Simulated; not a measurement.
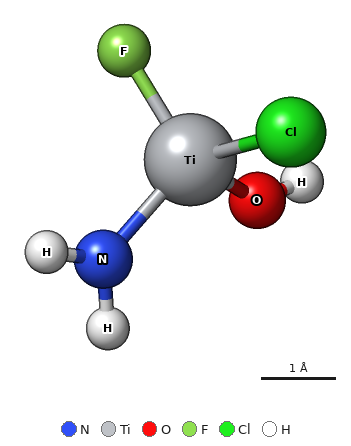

The input geometry (ball-and-stick view, seen at a tilt). Sticks mark near contacts.

# TiNH3ClOF: molecular dynamics (part 1 of 2)

TiNH3ClOF, computed with RKS revPBE-d3bjatm/6-31G*.

The geometry comes from this level: PBE0-D4/def2-TZVP. Figures and captions count atoms from 1; the log counts them from 0 in places.

## Input file
```yaml
crystal:
  periodic: [false, false, false]
  atoms:
    - {symbol: N, position_ang: [-1.061816, 0.916497, 0.144941]}
    - {symbol: Ti, position_ang: [0.381359, -0.136813, -0.351148]}
    - {symbol: O, position_ang: [0.480878, -1.443069, 0.830923]}
    - {symbol: F, position_ang: [0.151973, -0.676501, -2.009812]}
    - {symbol: Cl, position_ang: [2.244928, 1.064923, -0.318094]}
    - {symbol: H, position_ang: [-1.517479, 0.869226, 1.045527]}
    - {symbol: H, position_ang: [-1.475347, 1.631980, -0.437423]}
    - {symbol: H, position_ang: [0.887704, -2.283445, 1.039385]}
basis:
  gaussian: {orbitals: "6-31G*"}
hamiltonian: {xc: {name: revPBE}, dispersion: d3bjatm}
md: {timestep: 1 fs, n_steps: 50, ensemble: nvt_nose_hoover, temperature: 700, initial_velocities: maxwell_boltzmann, seed: 497}
```

Launch command:
```bash
dft run in.yaml --threads 4 --pin off --events-out ev --progress --plain --max-ram 10444MiB
```

## What the program printed
```
Functional definition: revPBE
  name "revPBE"
  cite "Zhang & Yang, Phys. Rev. Lett. 80, 890 (1998) doi:10.1103/PhysRevLett.80.890"
  cite "Perdew, Burke & Ernzerhof, Phys. Rev. Lett. 77, 3865 (1996) doi:10.1103/PhysRevLett.77.3865"
  parameter kappa = 1.245
  parameter beta = 0.06672455060314922
  exchange = pbe_x(kappa = kappa, mu = beta*pi^2/3)
  correlation = pbe_c(beta = beta)
1212 factors; their error is unknown
mean field evaluation 1: about -41921.0965 eV, gradient 9.5e1 eV
mean field evaluation 2: about -41476.2215 eV, gradient 4.7e2 eV
mean field evaluation 4: about -41928.4094 eV, gradient 7.1e1 eV
mean field evaluation 8: about -41937.9623 eV, gradient 9.6e-1 eV
mean field evaluation 16: about -41937.9163 eV, gradient 4.6e-3 eV
mean field -41937.91627050 eV, -1541.1899964001 hartree, gradient 2.1e-5 eV, S^2 0.000000; 0 other end points of the search recorded, 0 dependent functions left out
the calculation of the forces begins
reference -41937.91636957 eV, -1541.1900000409 hartree; 33, 33 occupied and 73, 73 virtual orbitals, 1212 factors
md step     0: t =     0.00 fs  T =   700.0 K  F+E_penalty+E_count = -41938.31796590 eV  E_kin = 0.542892 eV  conserved = -41937.77507391 eV  (32 SCF iters)
these checks for a lower state are left out or cut short: starts, cluster_reference, orbital_swaps, neighbouring_geometries, increment
1212 factors; their error is unknown
mean field -41937.84209110 eV, -1541.1872703574 hartree, gradient 2.1e-5 eV, S^2 0.000000; 0 other end points of the search recorded, 0 dependent functions left out
the calculation of the forces begins
reference -41937.84219036 eV, -1541.1872740052 hartree; 33, 33 occupied and 73, 73 virtual orbitals, 1212 factors
md step     1: t =     1.00 fs  T =   620.0 K  F+E_penalty+E_count = -41938.24486790 eV  E_kin = 0.480857 eV  conserved = -41937.76401222 eV  (32 SCF iters, 3 dispersion substeps)
[... from here on the SCF iterations and repeated set-up lines of each step are left out, up to the last step ...]
md step     2: t =     2.00 fs  T =   582.2 K  F+E_penalty+E_count = -41938.21221890 eV  E_kin = 0.451566 eV  conserved = -41937.76066519 eV  (33 SCF iters, 3 dispersion substeps)
md step     3: t =     3.00 fs  T =   636.3 K  F+E_penalty+E_count = -41938.26476070 eV  E_kin = 0.493490 eV  conserved = -41937.77130880 eV  (33 SCF iters, 3 dispersion substeps)
md step     4: t =     4.00 fs  T =   636.6 K  F+E_penalty+E_count = -41938.26455924 eV  E_kin = 0.493730 eV  conserved = -41937.77090451 eV  (32 SCF iters, 3 dispersion substeps)
md step     5: t =     5.00 fs  T =   562.0 K  F+E_penalty+E_count = -41938.20154552 eV  E_kin = 0.435880 eV  conserved = -41937.76578536 eV  (33 SCF iters, 3 dispersion substeps)
md step     6: t =     6.00 fs  T =   499.5 K  F+E_penalty+E_count = -41938.15009460 eV  E_kin = 0.387426 eV  conserved = -41937.76284316 eV  (33 SCF iters, 3 dispersion substeps)
md step     7: t =     7.00 fs  T =   510.7 K  F+E_penalty+E_count = -41938.15913515 eV  E_kin = 0.396071 eV  conserved = -41937.76331336 eV  (33 SCF iters, 3 dispersion substeps)
md step     8: t =     8.00 fs  T =   576.7 K  F+E_penalty+E_count = -41938.21675034 eV  E_kin = 0.447240 eV  conserved = -41937.76986124 eV  (33 SCF iters, 3 dispersion substeps)
md step     9: t =     9.00 fs  T =   586.7 K  F+E_penalty+E_count = -41938.22810375 eV  E_kin = 0.454992 eV  conserved = -41937.77358833 eV  (33 SCF iters, 3 dispersion substeps)
md step    10: t =    10.00 fs  T =   506.3 K  F+E_penalty+E_count = -41938.15483748 eV  E_kin = 0.392683 eV  conserved = -41937.76276476 eV  (33 SCF iters, 3 dispersion substeps)
md step    11: t =    11.00 fs  T =   484.3 K  F+E_penalty+E_count = -41938.13680101 eV  E_kin = 0.375568 eV  conserved = -41937.76198415 eV  (33 SCF iters, 3 dispersion substeps)
md step    12: t =    12.00 fs  T =   536.4 K  F+E_penalty+E_count = -41938.18660032 eV  E_kin = 0.416019 eV  conserved = -41937.77150300 eV  (33 SCF iters, 3 dispersion substeps)
md step    13: t =    13.00 fs  T =   526.9 K  F+E_penalty+E_count = -41938.17753721 eV  E_kin = 0.408658 eV  conserved = -41937.76999718 eV  (32 SCF iters, 3 dispersion substeps)
md step    14: t =    14.00 fs  T =   455.0 K  F+E_penalty+E_count = -41938.11650988 eV  E_kin = 0.352852 eV  conserved = -41937.76497698 eV  (33 SCF iters, 3 dispersion substeps)
md step    15: t =    15.00 fs  T =   405.8 K  F+E_penalty+E_count = -41938.07612708 eV  E_kin = 0.314698 eV  conserved = -41937.76294823 eV  (33 SCF iters, 3 dispersion substeps)
md step    16: t =    16.00 fs  T =   423.4 K  F+E_penalty+E_count = -41938.09081668 eV  E_kin = 0.328364 eV  conserved = -41937.76419144 eV  (33 SCF iters, 3 dispersion substeps)
md step    17: t =    17.00 fs  T =   479.0 K  F+E_penalty+E_count = -41938.13910896 eV  E_kin = 0.371504 eV  conserved = -41937.76960999 eV  (33 SCF iters, 3 dispersion substeps)
md step    18: t =    18.00 fs  T =   478.0 K  F+E_penalty+E_count = -41938.14151753 eV  E_kin = 0.370720 eV  conserved = -41937.77310987 eV  (33 SCF iters, 3 dispersion substeps)
md step    19: t =    19.00 fs  T =   390.7 K  F+E_penalty+E_count = -41938.06414685 eV  E_kin = 0.302995 eV  conserved = -41937.76376549 eV  (32 SCF iters, 3 dispersion substeps)
md step    20: t =    20.00 fs  T =   353.1 K  F+E_penalty+E_count = -41938.03271591 eV  E_kin = 0.273856 eV  conserved = -41937.76175719 eV  (33 SCF iters, 3 dispersion substeps)
md step    21: t =    21.00 fs  T =   394.9 K  F+E_penalty+E_count = -41938.07398282 eV  E_kin = 0.306283 eV  conserved = -41937.77091136 eV  (33 SCF iters, 3 dispersion substeps)
md step    22: t =    22.00 fs  T =   384.7 K  F+E_penalty+E_count = -41938.06523649 eV  E_kin = 0.298385 eV  conserved = -41937.77041845 eV  (33 SCF iters, 3 dispersion substeps)
md step    23: t =    23.00 fs  T =   305.2 K  F+E_penalty+E_count = -41937.99807018 eV  E_kin = 0.236690 eV  conserved = -41937.76528576 eV  (33 SCF iters, 3 dispersion substeps)
md step    24: t =    24.00 fs  T =   238.4 K  F+E_penalty+E_count = -41937.94354158 eV  E_kin = 0.184931 eV  conserved = -41937.76280687 eV  (33 SCF iters, 3 dispersion substeps)
md step    25: t =    25.00 fs  T =   235.1 K  F+E_penalty+E_count = -41937.94167821 eV  E_kin = 0.182342 eV  conserved = -41937.76381098 eV  (34 SCF iters, 3 dispersion substeps)
md step    26: t =    26.00 fs  T =   275.1 K  F+E_penalty+E_count = -41937.97683436 eV  E_kin = 0.213393 eV  conserved = -41937.76824378 eV  (34 SCF iters, 3 dispersion substeps)
md step    27: t =    27.00 fs  T =   278.1 K  F+E_penalty+E_count = -41937.98280552 eV  E_kin = 0.215665 eV  conserved = -41937.77232466 eV  (34 SCF iters, 3 dispersion substeps)
md step    28: t =    28.00 fs  T =   202.3 K  F+E_penalty+E_count = -41937.91631118 eV  E_kin = 0.156912 eV  conserved = -41937.76493869 eV  (33 SCF iters, 3 dispersion substeps)
md step    29: t =    29.00 fs  T =   166.7 K  F+E_penalty+E_count = -41937.88356646 eV  E_kin = 0.129261 eV  conserved = -41937.76013830 eV  (33 SCF iters, 3 dispersion substeps)
md step    30: t =    30.00 fs  T =   232.3 K  F+E_penalty+E_count = -41937.94375104 eV  E_kin = 0.180197 eV  conserved = -41937.76972899 eV  (34 SCF iters, 3 dispersion substeps)
md step    31: t =    31.00 fs  T =   266.3 K  F+E_penalty+E_count = -41937.97141098 eV  E_kin = 0.206496 eV  conserved = -41937.77154575 eV  (33 SCF iters, 3 dispersion substeps)
md step    32: t =    32.00 fs  T =   216.6 K  F+E_penalty+E_count = -41937.92696868 eV  E_kin = 0.167994 eV  conserved = -41937.76606978 eV  (33 SCF iters, 3 dispersion substeps)
md step    33: t =    33.00 fs  T =   166.5 K  F+E_penalty+E_count = -41937.88395503 eV  E_kin = 0.129147 eV  conserved = -41937.76229332 eV  (33 SCF iters, 3 dispersion substeps)
md step    34: t =    34.00 fs  T =   187.9 K  F+E_penalty+E_count = -41937.90077844 eV  E_kin = 0.145741 eV  conserved = -41937.76290662 eV  (33 SCF iters, 3 dispersion substeps)
md step    35: t =    35.00 fs  T =   269.6 K  F+E_penalty+E_count = -41937.96830221 eV  E_kin = 0.209080 eV  conserved = -41937.76761430 eV  (33 SCF iters, 3 dispersion substeps)
md step    36: t =    36.00 fs  T =   324.2 K  F+E_penalty+E_count = -41938.01493317 eV  E_kin = 0.251467 eV  conserved = -41937.77256789 eV  (34 SCF iters, 3 dispersion substeps)
md step    37: t =    37.00 fs  T =   288.5 K  F+E_penalty+E_count = -41937.98043171 eV  E_kin = 0.223782 eV  conserved = -41937.76651061 eV  (34 SCF iters, 3 dispersion substeps)
md step    38: t =    38.00 fs  T =   265.7 K  F+E_penalty+E_count = -41937.95499016 eV  E_kin = 0.206056 eV  conserved = -41937.75951014 eV  (33 SCF iters, 3 dispersion substeps)
md step    39: t =    39.00 fs  T =   344.8 K  F+E_penalty+E_count = -41938.02473093 eV  E_kin = 0.267413 eV  conserved = -41937.76871379 eV  (34 SCF iters, 3 dispersion substeps)
md step    40: t =    40.00 fs  T =   404.7 K  F+E_penalty+E_count = -41938.07359496 eV  E_kin = 0.313848 eV  conserved = -41937.77218151 eV  (33 SCF iters, 3 dispersion substeps)
md step    41: t =    41.00 fs  T =   372.3 K  F+E_penalty+E_count = -41938.04216531 eV  E_kin = 0.288752 eV  conserved = -41937.76695548 eV  (33 SCF iters, 3 dispersion substeps)
md step    42: t =    42.00 fs  T =   325.2 K  F+E_penalty+E_count = -41938.00006564 eV  E_kin = 0.252183 eV  conserved = -41937.76244734 eV  (33 SCF iters, 3 dispersion substeps)
md step    43: t =    43.00 fs  T =   346.6 K  F+E_penalty+E_count = -41938.01601637 eV  E_kin = 0.268839 eV  conserved = -41937.76275909 eV  (33 SCF iters, 3 dispersion substeps)
md step    44: t =    44.00 fs  T =   431.2 K  F+E_penalty+E_count = -41938.08547683 eV  E_kin = 0.334459 eV  conserved = -41937.76781145 eV  (33 SCF iters, 3 dispersion substeps)
md step    45: t =    45.00 fs  T =   486.3 K  F+E_penalty+E_count = -41938.13183978 eV  E_kin = 0.377161 eV  conserved = -41937.77293458 eV  (34 SCF iters, 3 dispersion substeps)
md step    46: t =    46.00 fs  T =   443.4 K  F+E_penalty+E_count = -41938.09094705 eV  E_kin = 0.343910 eV  conserved = -41937.76680380 eV  (33 SCF iters, 3 dispersion substeps)
md step    47: t =    47.00 fs  T =   402.6 K  F+E_penalty+E_count = -41938.05144227 eV  E_kin = 0.312228 eV  conserved = -41937.76038431 eV  (33 SCF iters, 3 dispersion substeps)
md step    48: t =    48.00 fs  T =   446.7 K  F+E_penalty+E_count = -41938.09269406 eV  E_kin = 0.346458 eV  conserved = -41937.76884856 eV  (32 SCF iters, 3 dispersion substeps)
md step    49: t =    49.00 fs  T =   466.6 K  F+E_penalty+E_count = -41938.10888554 eV  E_kin = 0.361845 eV  conserved = -41937.77123642 eV  (32 SCF iters, 3 dispersion substeps)
these checks for a lower state are left out or cut short: starts, cluster_reference, orbital_swaps, neighbouring_geometries, increment
1212 factors; their error is unknown
mean field evaluation 416: about -41937.6452 eV, gradient 7.2e-4 eV
mean field -41937.64520772 eV, -1541.1800350269 hartree, gradient 1.9e-5 eV, S^2 0.000000; 0 other end points of the search recorded, 0 dependent functions left out
the calculation of the forces begins
reference -41937.64530662 eV, -1541.1800386614 hartree; 33, 33 occupied and 73, 73 virtual orbitals, 1212 factors
1212 factors; their error is unknown
mean field -41937.64520772 eV, -1541.1800350269 hartree, gradient 1.9e-5 eV, S^2 0.000000; 1 other end points of the search recorded, 0 dependent functions left out
the calculation of the forces begins
reference -41937.64530662 eV, -1541.1800386614 hartree; 33, 33 occupied and 73, 73 virtual orbitals, 1212 factors
md step    50: t =    50.00 fs  T =   405.2 K  F+E_penalty+E_count = -41938.05510049 eV  E_kin = 0.314224 eV  conserved = -41937.76661247 eV  (32 SCF iters, 3 dispersion substeps)
```

Cost: the run behind this (8 atoms in its input) needed 44 s of wall time on 4 threads of Intel Xeon Platinum 8581C. The host was shared, so the time is rough. The program was a development build.
